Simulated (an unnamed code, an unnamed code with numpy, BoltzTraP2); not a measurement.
## NaHF2: Seebeck coefficient, 600 K against p-type doping, fitted and tested on a withheld row

System: NaHF2, 1 Na, 1 H and 2 F in the cell, space group R-3m. Cell as run: a = 4.998, b = 4.998, c = 4.998 Å, angles 40.7, 40.7, 40.7°, 4 atoms. From the study “Band extrema and thermoelectric coefficients of NaHF2”.

Method: DFT PBEsol, scalar-relativistic, plane waves, PAW (unnamed code). Settings shared by all rows: cutoff 420 eV. Semilocal functionals usually give gaps that are too small, and light masses that are too light along with them.

Boltzmann transport in rigid bands with a constant relaxation time, without phonon drag. Mean of the diagonal.

Results; the value marked ? is withheld:

| p-type doping (cm⁻³) | Seebeck coefficient, 600 K (μV/K) |
| --- | --- |
| 1.000e17 | 1117.2 |
| 1.000e18 | 918.8 |
| 3.000e18 | 824.1 |
| 1.000e19 | 720.4 |
| 3.000e19 | 625.8 |
| 1.000e20 | ? |
| 3.000e20 | 428.0 |
| 1.000e21 | 325.8 |

What Seebeck coefficient, 600 K should the row at p-type doping = 1.000e20 cm⁻³ hold? Fit a suitable law to the other rows.

**Law.** For a non-degenerate semiconductor the Seebeck coefficient moves by (k/e) ln 10 = 198 μV/K for each decade of carriers, a straight line in log10 n. Only rows with |S| over 200 μV/K (a picked bound, near the onset of degeneracy) and past any maximum of |S| are used. In symbols, S = c0 + c1 log10 n, with Seebeck coefficient, 600 K in μV/K.

**Fit.** Least squares on 7 rows: the means are 19.0616 for log10 n and 708.586 for the value; the sums about the means are Sxx = 11.656 and Sxy = -2307.34. So c1 = Sxy/Sxx = -197.952 and c0 = 708.586 − c1 × 19.0616 = 4481.87.

| p-type doping (cm⁻³) | log10 n | computed | fit | computed − fit |
| --- | --- | --- | --- | --- |
| 1.000e17 | 17 | 1117.2 | 1116.69 | 0.51 |
| 1.000e18 | 18 | 918.8 | 918.73 | 0.07 |
| 3.000e18 | 18.477 | 824.1 | 824.31 | -0.21 |
| 1.000e19 | 19 | 720.4 | 720.78 | -0.38 |
| 3.000e19 | 19.477 | 625.8 | 626.36 | -0.56 |
| 3.000e20 | 20.477 | 428.0 | 428.41 | -0.41 |
| 1.000e21 | 21 | 325.8 | 324.88 | 0.92 |

The slope is -198 μV/K a decade, 100 % of the non-degenerate 198.

**Prediction.** At p-type doping = 1.000e20 cm⁻³, log10 n = 20, so the law predicts 522.83 μV/K. The computed value is 522.2 μV/K, 0.63 below the prediction (0.1 % of it). The row lies between fitted rows, so this is an interpolation. The miss is about equal to the rms residual of the fit, 0.51.

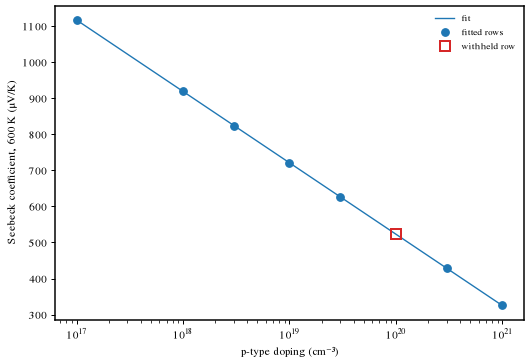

The rows, the fitted law and the withheld row.

Measured cost of this study's runs, whether or not they are used above (unnamed code, PBEsol, NaHF2, 4 atoms, cutoff 420 eV), all on 2 threads of Arm Neoverse N1, shared host:

| run | k-mesh | dense mesh | runs | wall time |
| --- | --- | --- | --- | --- |
| SCF | 6×6×6 | – | 1 | 1.8 s |
| cell relaxation | 9×9×9 | – | 2 | 11 to 18 s each |
| SCF, dense-mesh levels and bands, from a saved state | 9×9×9 | 18×18×18 | 1 | 16 s |
| SCF and states at listed k-points, from a saved state | 9×9×9 | – | 3 | 2.9 to 5.9 s each |

[Hosts, paths, dates, database ids (printed as entryN), source tags and the programs' standing remarks are cut or masked in the printed files.]
